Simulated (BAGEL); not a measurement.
**OCS (carbonyl sulfide) at HF/6-31G(d) (density fitting with cc-pvqz-jkfit, spherical functions)**

What is the vertical singlet–triplet gap of OCS (carbonyl sulfide) at HF/6-31G* (density fitting with cc-pvqz-jkfit, spherical functions)? 

The calculation is run with BAGEL 1.2.2.

**Experimental background.**

From NIST CCCBDB, for the gas: dipole moment 0.71 D.

The runs below are set against these values where they give the same quantity.

## Step 1: The molecule

OCS has 3 atoms, charge 0, and is taken as a singlet. SMILES: `O=C=S`. The shape is that of a PBE0-D4/def2-TZVP optimisation.

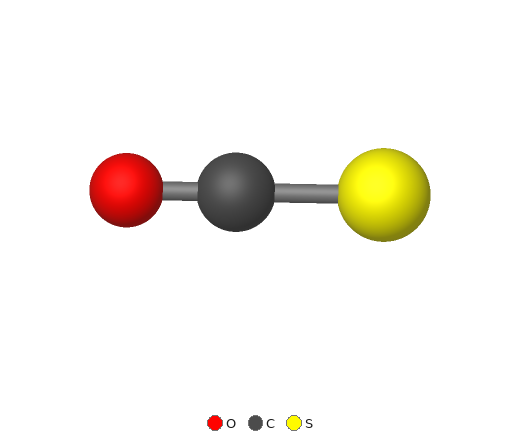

Viewed from a chosen angle; oxygen red, carbon dark grey, sulfur yellow.

## Step 2: The energy at HF/6-31G(d) (density fitting with cc-pvqz-jkfit, spherical functions)

Input file job.json:

```json
{ "bagel" : [

{
  "title" : "molecule",
  "basis" : "6-31gs.json",
  "df_basis" : "cc-pvqz-jkfit",
  "angstrom" : true,
  "geometry" : [
    { "atom" : "O", "xyz" : [    0.921990,    0.684410,    0.582150 ] },
    { "atom" : "C", "xyz" : [    0.096740,    0.071800,    0.061080 ] },
    { "atom" : "S", "xyz" : [   -1.018720,   -0.756210,   -0.643230 ] }
  ]
},
{
  "title" : "hf"
},
{
  "title" : "print",
  "file" : "orbitals.molden",
  "orbitals" : true
}

]}
```

The basis set 6-31G* is read from a file made from the Basis Set Exchange's data (not shown).

Started as:

```sh
$ BAGEL_NUM_THREADS=1 BAGEL job.json > job.out
```

Output:

```text
* using 1 threads per process

  ===============================================================
  ===============================================================

  *** Geometry ***

  { "atom" : "O", "xyz" : [      1.742309,      1.293347,      1.100104 ] },
  { "atom" : "C", "xyz" : [      0.182812,      0.135682,      0.115424 ] },
  { "atom" : "S", "xyz" : [     -1.925102,     -1.429030,     -1.215529 ] },

  Number of auxiliary basis functions:      360

  Since a DF basis is specified, we compute 2- and 3-index integrals:
    o Being stored without compression. Storage requirement is 0.006 GB

  Number of basis functions:       46
  Number of electrons      :       30

    * METHOD: MOLECULE                             0.09

  *** RHF ***

  === Nuclear Repulsion ===
    79.6549958938

      * DIIS with orbital gradients will be used.

  === RHF iteration (6-31gs.json) ===
      0       -510.12594694          0.02884716           0.02
      1       -510.15613911          0.02795027           0.02
      2       -510.25688871          0.00180599           0.02
      3       -510.25784131          0.00047541           0.02
      4       -510.25789394          0.00017394           0.02
      5       -510.25790408          0.00006608           0.02
      6       -510.25790577          0.00001629           0.02
      7       -510.25790586          0.00000218           0.02
      8       -510.25790587          0.00000128           0.02
      9       -510.25790587          0.00000045           0.02
     10       -510.25790587          0.00000015           0.02
     11       -510.25790587          0.00000004           0.02
     12       -510.25790587          0.00000002           0.02
     13       -510.25790587          0.00000000           0.02
    * SCF iteration converged.

    * Permanent dipole moment:
           (    0.124551,     0.092467,     0.078643) a.u.

    * METHOD: HF                                   0.28

    * METHOD: PRINT                                0.01

  ===============================================================
```

It took 0.5 s on 1 thread of Arm Neoverse V1, shared host; peak memory 0.082 GiB.

## Step 3: The triplet, same level

Input file calc.json:

```json
{ "bagel" : [

{
  "title" : "molecule",
  "basis" : "6-31gs.json",
  "df_basis" : "cc-pvqz-jkfit",
  "angstrom" : "true",
  "geometry" : [
    { "atom" : "O", "xyz" : [       0.921990,       0.684410,       0.582150 ] },
    { "atom" : "C", "xyz" : [       0.096740,       0.071800,       0.061080 ] },
    { "atom" : "S", "xyz" : [      -1.018720,      -0.756210,      -0.643230 ] }
  ]
},

{
  "title" : "uhf",
  "nopen" : 2
},

{
  "title" : "print",
  "file" : "orbitals.molden",
  "orbitals" : "true"
}

]}
```

The basis set 6-31G* is read from a file made from the Basis Set Exchange's data (not shown).

Started as:

```sh
$ BAGEL_NUM_THREADS=1 BAGEL calc.json > calc.out
```

Output:

```text
* using 1 threads per process

  ===============================================================
  ===============================================================

  *** Geometry ***

  { "atom" : "O", "xyz" : [      1.742309,      1.293347,      1.100104 ] },
  { "atom" : "C", "xyz" : [      0.182812,      0.135682,      0.115424 ] },
  { "atom" : "S", "xyz" : [     -1.925102,     -1.429030,     -1.215529 ] },

  Number of auxiliary basis functions:      360

  Since a DF basis is specified, we compute 2- and 3-index integrals:
    o Being stored without compression. Storage requirement is 0.006 GB

  Number of basis functions:       46
  Number of electrons      :       30

    * METHOD: MOLECULE                             0.09

  *** Open-shell HF ***

  === Nuclear Repulsion ===
    79.6549958938

      * DIIS with orbital gradients will be used.

  === UHF iteration (6-31gs.json) ===
      0       -509.91164099          0.05867902           0.03
      1       -509.97436365          0.05532029           0.03
      2       -510.01734357          0.04362026           0.03
      3       -510.09033668          0.00255212           0.03
      4       -510.09128480          0.00102781           0.03
      5       -510.09149071          0.00052537           0.03
      6       -510.09157213          0.00033205           0.03
      7       -510.09162134          0.00022794           0.03
      8       -510.09166181          0.00009321           0.03
      9       -510.09166940          0.00003825           0.03
     10       -510.09167087          0.00001745           0.03
     11       -510.09167113          0.00000438           0.03
     12       -510.09167126          0.00000168           0.03
     13       -510.09167129          0.00000114           0.03
     14       -510.09167131          0.00000078           0.03
     15       -510.09167132          0.00000059           0.03
     16       -510.09167133          0.00000039           0.03
     17       -510.09167133          0.00000016           0.03
     18       -510.09167133          0.00000008           0.03
     19       -510.09167133          0.00000005           0.03
     20       -510.09167133          0.00000004           0.03
     21       -510.09167133          0.00000004           0.03
     22       -510.09167133          0.00000003           0.03
     23       -510.09167133          0.00000002           0.03
     24       -510.09167133          0.00000002           0.03
     25       -510.09167133          0.00000001           0.03
    * SCF iteration converged.

    * S^2 (UHF) is 2.0226

    * Permanent dipole moment:
           (    0.614570,     0.456195,     0.388044) a.u.

    * METHOD: UHF                                  0.91

    * METHOD: PRINT                                0.01

  ===============================================================
```

Run time: 1.1 s. Hardware: 1 thread of Arm Neoverse V1, shared host; peak memory 0.14 GiB.

## Step 4: Results

Level: HF/6-31G* (density fitting with cc-pvqz-jkfit, spherical functions).

| quantity | value |
| --- | --- |
| singlet: total energy | -510.25791 Eh |
| singlet: dipole moment | 0.44 D |
| singlet: HOMO energy | -11.39 eV |
| singlet: LUMO energy | 3.38 eV |
| singlet: HOMO–LUMO gap | 14.78 eV |
| triplet: total energy | -510.09167 Eh |
| triplet: dipole moment | 2.18 D |
| triplet: ⟨S²⟩ | 2.023 |
| vertical energy of the triplet above the singlet | 4.523 eV |

In words: At this shape the triplet lies 4.52 eV (104 kcal/mol) above the singlet. At HF/6-31G*: The measured dipole moment is 0.71 D (NIST CCCBDB); the computed value is 0.27 D (38 %) too low.
